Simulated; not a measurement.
Geometry relaxation of CH8OSi2 (part 1 of 2)

CH8OSi2, computed with RKS PBE0-D4/def2-TZVP.

The geometry is a transition state displaced along its imaginary mode. The reaction was set up to form O2–H4 and to break Si1–O2 and C3–H4 (atoms counted from 1 in the order of the input); sticks are drawn by distance alone. Figures and captions count atoms from 1; the log counts them from 0 in places.

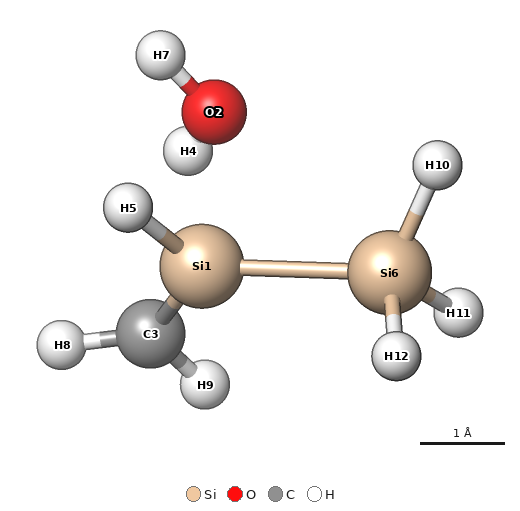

The structure as given in the input (ball-and-stick view, seen at a tilt; atoms are numbered from 1 in the order of the input). Bond lengths as drawn: C–H 1.08 to 1.09 Å, C–Si 1.70 Å, H–O 0.75 to 0.98 Å, H–Si 1.49 to 1.50 Å and Si–Si 2.33 Å.

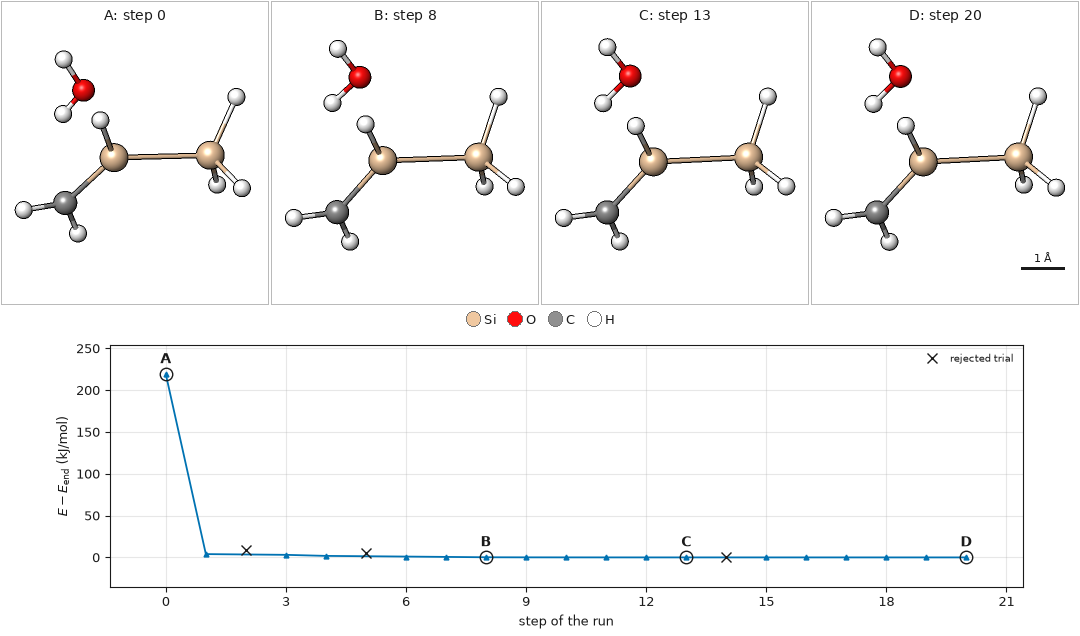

Frames of the relaxation (ball-and-stick view, seen on its broad side) above the curves, on which the letters mark them (the first geometry is step 0 here and step 1 in the log).

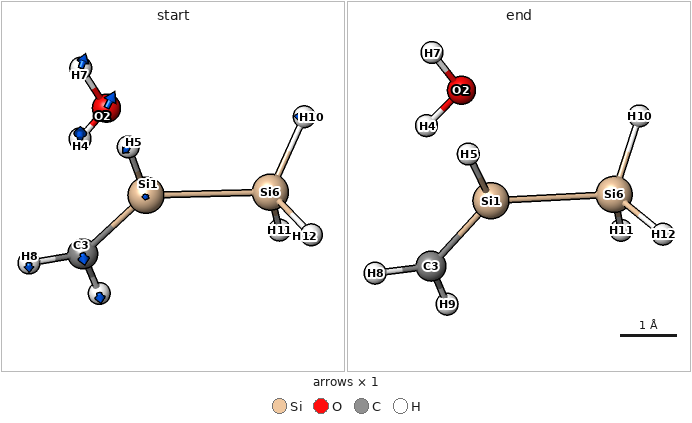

Before (left) and after (right) the relaxation, at one scale (ball-and-stick view, seen on its broad side). The blue arrows give the displacements, at true length. The energy falls by 219.1 kJ/mol in 20 geometry steps. Largest force component: 21 eV/Å at the start, 0.0049 eV/Å at the end. The line search rejected the trial steps at points 2, 5, 14 (counted from 0) and went back. The largest move after the best rigid fit is that of O2, 0.36 Å. Largest moves by element: O 0.36 Å, H 0.32 Å, C 0.26 Å, Si 0.11 Å. Among the contacts that change: O2–H4 0.750 → 0.967 Å, O2–H7 0.981 → 0.963 Å, Si1–C3 1.699 → 1.709 Å, Si1–H5 1.495 → 1.485 Å. Among the angles that change: H4–O2–H7 111.0° → 105.9°, Si1–Si6–H10 115.5° → 110.8°, Si1–Si6–H12 105.8° → 110.5°. (Atoms are counted from 1 in the order of the input.)

The input that produced these results follows, with the program's output.

The input
```yaml
crystal:
  periodic: [false, false, false]
  atoms:
    - {symbol: Si, position_ang: [-0.275877, 0.211601, -0.646802]}
    - {symbol: O, position_ang: [0.451214, 1.486502, 1.036820]}
    - {symbol: C, position_ang: [1.300869, 0.249775, -1.277322]}
    - {symbol: H, position_ang: [1.080752, 1.450826, 0.630493]}
    - {symbol: H, position_ang: [-1.311148, 1.226446, -1.012517]}
    - {symbol: Si, position_ang: [-1.083821, -1.533752, 0.668591]}
    - {symbol: H, position_ang: [0.054015, 2.382093, 0.992232]}
    - {symbol: H, position_ang: [1.584105, 0.946257, -2.054929]}
    - {symbol: H, position_ang: [1.988532, -0.569978, -1.096504]}
    - {symbol: H, position_ang: [-1.946191, -1.128205, 1.814729]}
    - {symbol: H, position_ang: [0.056345, -2.337346, 1.186337]}
    - {symbol: H, position_ang: [-1.898794, -2.384318, -0.240927]}
basis:
  gaussian: {orbitals: def2-TZVP}
hamiltonian: {xc: pbe0, dispersion: d4}
relax: {f_tol: 0.005, max_steps: 200}
```

Launched with:
```bash
dft run in.yaml --threads 4 --pin off --events-out ev --progress --plain --max-ram 9574MiB
```

Log
```
Functional definition: PBE0
  name "PBE0"
  cite "Adamo & Barone, J. Chem. Phys. 110, 6158 (1999) doi:10.1063/1.478522"
  cite "Perdew, Burke & Ernzerhof, Phys. Rev. Lett. 77, 3865 (1996) doi:10.1103/PhysRevLett.77.3865"
  parent pbe
  parameter a = 0.25
  parameter kappa = 0.804
  parameter beta = 0.06672455060314922
  exchange = (1 - a)*pbe_x(kappa = kappa, mu = beta*pi^2/3) + a*exact_x
  correlation = pbe_c(beta = beta)
1219 factors; their error is unknown
mean field evaluation 1: about -18945.4547 eV, gradient 7.7e1 eV
mean field evaluation 2: about -18921.5775 eV, gradient 1.1e2 eV
mean field evaluation 4: about -18957.0346 eV, gradient 1.1e1 eV
mean field evaluation 8: about -18957.3084 eV, gradient 1.2e-1 eV
mean field evaluation 16: about -18957.3744 eV, gradient 2.8e-4 eV
mean field -18957.37442082 eV, -696.6706601953 hartree, gradient 2.3e-5 eV, S^2 0.000000; 0 other end points of the search recorded, 0 dependent functions left out
the calculation of the forces begins
reference -18957.37445631 eV, -696.6706614996 hartree; 25, 25 occupied and 159, 159 virtual orbitals, 1219 factors
relax step   1: F+E_penalty+E_count = -18957.59703451 eV  Δ(F+E_penalty+E_count) = +0.000e0 eV  max|allowed force component| = 2.137e1 eV/Å  Δτ_max = 0.0000 Å  (28 SCF iters, accepted)
these checks for a lower state are left out or cut short: starts, cluster_reference, orbital_swaps, neighbouring_geometries, increment
1219 factors; their error is unknown
mean field -18959.60585809 eV, -696.7526640024 hartree, gradient 2.0e-5 eV, S^2 0.000000; 0 other end points of the search recorded, 0 dependent functions left out
[... from here on the field's lines of each further geometry are left out, up to the last ...]
relax step   2: F+E_penalty+E_count = -18959.82642014 eV  Δ(F+E_penalty+E_count) = -2.229e0 eV  max|allowed force component| = 3.063e-1 eV/Å  Δτ_max = 0.1944 Å  (35 SCF iters, accepted)
relax step   3: F+E_penalty+E_count = -18959.77291101 eV  Δ(F+E_penalty+E_count) = +5.351e-2 eV  max|allowed force component| = 1.146e0 eV/Å  Δτ_max = 0.1913 Å  (31 SCF iters, rejected (line search))
relax step   4: F+E_penalty+E_count = -18959.83562178 eV  Δ(F+E_penalty+E_count) = -9.202e-3 eV  max|allowed force component| = 4.808e-1 eV/Å  Δτ_max = 0.0927 Å  (31 SCF iters, accepted)
relax step   5: F+E_penalty+E_count = -18959.84862390 eV  Δ(F+E_penalty+E_count) = -1.300e-2 eV  max|allowed force component| = 3.228e-1 eV/Å  Δτ_max = 0.1000 Å  (30 SCF iters, accepted)
relax step   6: F+E_penalty+E_count = -18959.80760656 eV  Δ(F+E_penalty+E_count) = +4.102e-2 eV  max|allowed force component| = 8.176e-1 eV/Å  Δτ_max = 0.1266 Å  (31 SCF iters, rejected (line search))
relax step   7: F+E_penalty+E_count = -18959.85702558 eV  Δ(F+E_penalty+E_count) = -8.402e-3 eV  max|allowed force component| = 9.612e-2 eV/Å  Δτ_max = 0.0607 Å  (31 SCF iters, accepted)
relax step   8: F+E_penalty+E_count = -18959.86133900 eV  Δ(F+E_penalty+E_count) = -4.313e-3 eV  max|allowed force component| = 6.117e-2 eV/Å  Δτ_max = 0.0320 Å  (31 SCF iters, accepted)
relax step   9: F+E_penalty+E_count = -18959.86577831 eV  Δ(F+E_penalty+E_count) = -4.439e-3 eV  max|allowed force component| = 6.617e-2 eV/Å  Δτ_max = 0.0655 Å  (31 SCF iters, accepted)
relax step  10: F+E_penalty+E_count = -18959.86671324 eV  Δ(F+E_penalty+E_count) = -9.349e-4 eV  max|allowed force component| = 6.539e-2 eV/Å  Δτ_max = 0.0334 Å  (31 SCF iters, accepted)
relax step  11: F+E_penalty+E_count = -18959.86710283 eV  Δ(F+E_penalty+E_count) = -3.896e-4 eV  max|allowed force component| = 4.480e-2 eV/Å  Δτ_max = 0.0230 Å  (31 SCF iters, accepted)
relax step  12: F+E_penalty+E_count = -18959.86731724 eV  Δ(F+E_penalty+E_count) = -2.144e-4 eV  max|allowed force component| = 2.971e-2 eV/Å  Δτ_max = 0.0116 Å  (32 SCF iters, accepted)
relax step  13: F+E_penalty+E_count = -18959.86742366 eV  Δ(F+E_penalty+E_count) = -1.064e-4 eV  max|allowed force component| = 1.758e-2 eV/Å  Δτ_max = 0.0144 Å  (32 SCF iters, accepted)
relax step  14: F+E_penalty+E_count = -18959.86742953 eV  Δ(F+E_penalty+E_count) = -5.867e-6 eV  max|allowed force component| = 1.559e-2 eV/Å  Δτ_max = 0.0056 Å  (32 SCF iters, accepted)
relax step  15: F+E_penalty+E_count = -18959.86742024 eV  Δ(F+E_penalty+E_count) = +9.284e-6 eV  max|allowed force component| = 8.719e-3 eV/Å  Δτ_max = 0.0178 Å  (31 SCF iters, rejected (line search))
relax step  16: F+E_penalty+E_count = -18959.86747445 eV  Δ(F+E_penalty+E_count) = -4.492e-5 eV  max|allowed force component| = 2.908e-3 eV/Å  Δτ_max = 0.0087 Å  (32 SCF iters, accepted)
relax step  17: F+E_penalty+E_count = -18959.86748392 eV  Δ(F+E_penalty+E_count) = -9.474e-6 eV  max|allowed force component| = 3.251e-3 eV/Å  Δτ_max = 0.0044 Å  (33 SCF iters, accepted)
relax step  18: F+E_penalty+E_count = -18959.86749973 eV  Δ(F+E_penalty+E_count) = -1.581e-5 eV  max|allowed force component| = 6.898e-3 eV/Å  Δτ_max = 0.0106 Å  (32 SCF iters, accepted)
relax step  19: F+E_penalty+E_count = -18959.86751450 eV  Δ(F+E_penalty+E_count) = -1.477e-5 eV  max|allowed force component| = 9.611e-3 eV/Å  Δτ_max = 0.0132 Å  (32 SCF iters, accepted)
relax step  20: F+E_penalty+E_count = -18959.86752341 eV  Δ(F+E_penalty+E_count) = -8.907e-6 eV  max|allowed force component| = 7.919e-3 eV/Å  Δτ_max = 0.0107 Å  (32 SCF iters, accepted)
the calculation of the forces begins
reference -18959.64821868 eV, -696.7542207253 hartree; 25, 25 occupied and 159, 159 virtual orbitals, 1219 factors
relax step  21: F+E_penalty+E_count = -18959.86752880 eV  Δ(F+E_penalty+E_count) = -5.383e-6 eV  max|allowed force component| = 4.942e-3 eV/Å  Δτ_max = 0.0065 Å  (32 SCF iters, accepted)
1219 factors; their error is unknown
mean field evaluation 160: about -18959.5838 eV, gradient 3.3e-1 eV
mean field -18959.64818307 eV, -696.7542194167 hartree, gradient 7.7e-5 eV, S^2 0.000000; 1 other end points of the search recorded, 0 dependent functions left out
the calculation of the forces begins
reference -18959.64821868 eV, -696.7542207253 hartree; 25, 25 occupied and 159, 159 virtual orbitals, 1219 factors
Total energy: -18959.86756440 eV, -696.7622815320 hartree
Atom 0 at    -0.258830     0.170972    -0.750806 Å, force     0.001909    -0.002126    -0.000724 eV/Å
Atom 1 at     0.243420     1.569304     1.320927 Å, force     0.001796     0.001366    -0.001165 eV/Å
Atom 2 at     1.281239     0.100001    -1.489155 Å, force    -0.003448     0.004942    -0.000955 eV/Å
Atom 3 at     1.126311     1.558243     0.927395 Å, force    -0.003505     0.001783     0.001972 eV/Å
Atom 4 at    -1.218259     1.228760    -1.158067 Å, force     0.000205    -0.000863    -0.000187 eV/Å
Atom 5 at    -1.052399    -1.527169     0.621651 Å, force    -0.000730    -0.001258     0.002846 eV/Å
Atom 6 at    -0.061822     2.480009     1.256638 Å, force     0.002300    -0.002676    -0.000423 eV/Å
Atom 7 at     1.621837     0.836478    -2.208925 Å, force     0.001356    -0.000807     0.000793 eV/Å
Atom 8 at     1.978906    -0.702191    -1.276192 Å, force    -0.000779    -0.002326     0.000503 eV/Å
Atom 9 at    -1.853315    -0.969224     1.742311 Å, force     0.001663    -0.001785    -0.002571 eV/Å
Atom 10 at     0.107336    -2.282290     1.164909 Å, force    -0.002575     0.001941    -0.001351 eV/Å
Atom 11 at    -1.914423    -2.462993    -0.150485 Å, force     0.001807     0.001809     0.001262 eV/Å
Dipole moment:    -0.035217     0.444830     0.191160 e Å
```

Trajectory as extended XYZ (Å, eV, eV/Å), 18 of the 21 frames kept, from step=1 to step=21
```
12
Properties=species:S:1:pos:R:3:forces:R:3 step=1 energy=-18957.59703
Si   -0.2759    0.2116   -0.6468   -0.5350  -0.0894   0.3151
O     0.4512    1.4865    1.0368  -21.3675   2.2287  13.7441
C     1.3009    0.2498   -1.2773    0.4054  -0.3694  -0.6539
H     1.0808    1.4508    0.6305   20.6560  -0.8786 -13.1304
H    -1.3111    1.2264   -1.0125    0.1164  -0.0499  -0.0671
Si   -1.0838   -1.5338    0.6686    0.0152  -0.1206  -0.1041
H     0.0540    2.3821    0.9922    0.5700  -0.8261   0.0970
H     1.5841    0.9463   -2.0549    0.1177   0.0416  -0.0883
H     1.9885   -0.5700   -1.0965    0.0140   0.0258  -0.0837
H    -1.9462   -1.1282    1.8147    0.0553   0.0953  -0.0723
H     0.0563   -2.3373    1.1863   -0.0092   0.0169  -0.0177
H    -1.8988   -2.3843   -0.2409   -0.0385  -0.0742   0.0612
12
Properties=species:S:1:pos:R:3:forces:R:3 step=2 energy=-18959.82642
Si   -0.2500    0.2281   -0.6084   -0.0008  -0.0774  -0.2106
O     0.3180    1.5675    1.1529   -0.3063  -0.0297   0.2249
C     1.2754    0.1501   -1.4036   -0.0997   0.1362   0.2496
H     1.1799    1.4890    0.7108    0.1234   0.2502  -0.0306
H    -1.2778    1.2271   -1.0247    0.1040  -0.0530  -0.0300
Si   -1.0755   -1.5549    0.6443    0.0182   0.0193   0.0071
H     0.0023    2.4786    1.0725    0.2150  -0.1373  -0.0605
H     1.5984    0.9101   -2.1124   -0.0088  -0.1580   0.0280
H     1.9983   -0.6235   -1.1547   -0.0982   0.0371  -0.1581
H    -1.9289   -1.0965    1.7767    0.0452   0.0132  -0.0382
H     0.0643   -2.3463    1.1777   -0.0063  -0.0094   0.0039
H    -1.9043   -2.4295   -0.2308    0.0144   0.0089   0.0144
12
Properties=species:S:1:pos:R:3:forces:R:3 step=3 energy=-18959.77291 accepted=F
Si   -0.2474    0.2355   -0.6173    0.1794   0.0180  -0.0553
O     0.2823    1.5723    1.1798    0.1449  -0.0611  -0.1061
C     1.3254    0.2032   -1.3175    0.5208  -1.0494  -0.6674
H     1.1769    1.5561    0.7783   -0.2893   0.0768   0.1079
H    -1.2525    1.2380   -1.0660    0.0116   0.0271   0.0875
Si   -1.0537   -1.5485    0.6407   -0.0458   0.0374   0.0369
H    -0.0537    2.4759    1.1195    0.1073  -0.0562  -0.0252
H     1.6023    0.8586   -2.1558   -0.0748  -0.1484   0.4621
H     1.9283   -0.7478   -1.2823   -0.5760   1.1458   0.1773
H    -1.9019   -1.0732    1.7677    0.0106  -0.0154  -0.0041
H     0.0792   -2.3448    1.1815    0.0115   0.0228  -0.0180
H    -1.8852   -2.4254   -0.2284   -0.0001   0.0027   0.0044
12
Properties=species:S:1:pos:R:3:forces:R:3 step=5 energy=-18959.84862
Si   -0.2527    0.2292   -0.6359    0.1254  -0.0416  -0.0765
O     0.2801    1.5479    1.1626    0.1862   0.0759   0.0458
C     1.2759    0.1401   -1.4086    0.0322  -0.0540  -0.0124
H     1.2006    1.5580    0.8348   -0.3228   0.0160   0.0474
H    -1.2578    1.2350   -1.0702    0.0129   0.0257   0.0162
Si   -1.0585   -1.5385    0.6415   -0.0033   0.0191  -0.0522
H    -0.0482    2.4552    1.1190    0.0627  -0.0465  -0.0066
H     1.6064    0.8678   -2.1448   -0.0124  -0.0705   0.0307
H     1.9565   -0.6875   -1.2207   -0.0755   0.1011  -0.0389
H    -1.8987   -1.0626    1.7726    0.0056   0.0002   0.0096
H     0.0863   -2.3243    1.1712    0.0053  -0.0042   0.0106
H    -1.8900   -2.4205   -0.2213   -0.0162  -0.0212   0.0263
```

A run of the PBE0-D4/def2-TZVP calculation behind this (12 atoms in its input) took 56 s (wall time) on 4 threads of Arm Neoverse V2. The host was shared, so the time is rough. The program was a development build.
